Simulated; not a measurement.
# Vibrational modes of CaC₂

CaC₂ in the tetragonal space group I4/mmm. Drawn are three of the zone-centre modes. The arrows give direction and relative size of each atom's displacement. Modes computed with PBEsol by linear response (a plane-wave cutoff of 420 eV and 10 × 10 × 10 k-points), at the computed lattice constants.

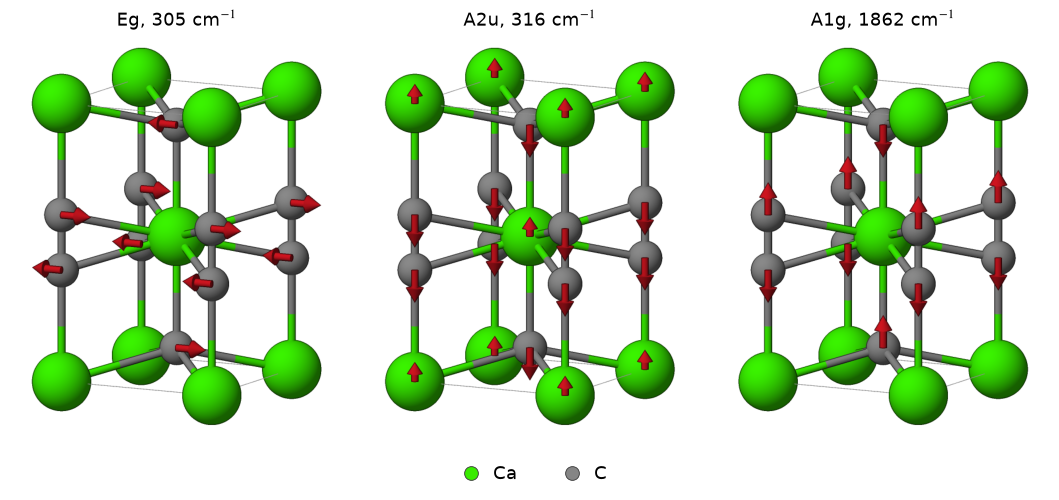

- The Eg mode at 305 cm⁻¹ is twofold, so the motion can also point elsewhere; in it the Ca atom stays at rest and the C atoms move. It absorbs no infrared light.
- The A2u mode at 316 cm⁻¹: C has 63 % of the kinetic energy. It absorbs infrared light.
- The A1g mode at 1862 cm⁻¹: the Ca atom stays at rest and the C atoms move. It absorbs no infrared light.
- For polar vibrations these are the transverse frequencies; the longitudinal partner, which the crystal's own electric field lifts, lies higher.

Away from the zone centre this structure has imaginary frequencies with PBEsol, so it isn't stable at this level.

The structure is taken as given: this run doesn't tell whether it is the form that the compound takes at room conditions.

Cost of the run (DFPT phonons, PBEsol, CaC2, 3 atoms, k-mesh 10×10×10, cutoff 420 eV): 47 s of wall time on 4 threads of Arm Neoverse V1, shared host.
